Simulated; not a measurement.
# Structure of LuAl₂

LuAl₂ in the cubic space group Fd3̄m; a = 7.583 Å. The picture shows the structure after relaxing cell and atoms with LDA.

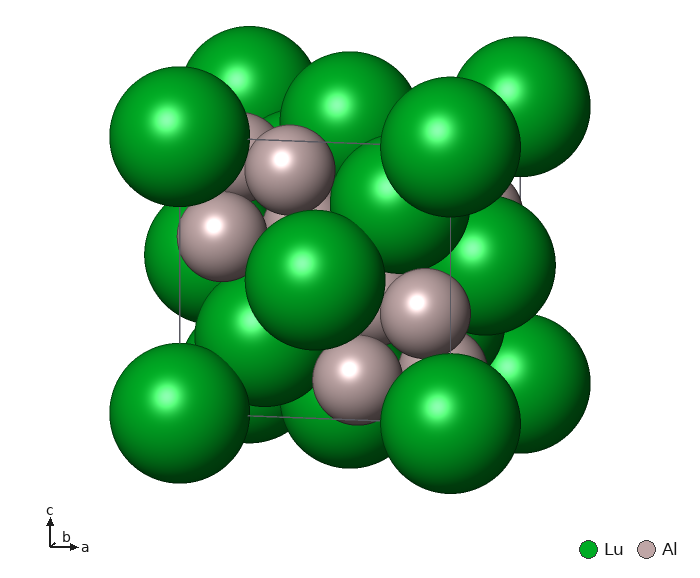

Balls are drawn so that nearest neighbours touch.

Around each Lu lie four Lu, at the corners of a regular tetrahedron, 3.28 Å away. Around each Al lie six Lu and six Al, at the corners of a distorted icosahedron, six at 2.68 Å and six at 3.14 Å.

With 8 formula units in a cell of 436.0 Å³ the density is 6.98 g/cm³. The structure is taken as given: this run doesn't tell whether it is the form that the compound takes at room conditions.

Measured cost: 26 s on 8 threads of Intel Xeon 6975P-C (Granite Rapids), shared host (cell relaxation, LDA, spin-orbit, LuAl2, 6 atoms, k-mesh 8×8×8, cutoff 420 eV).
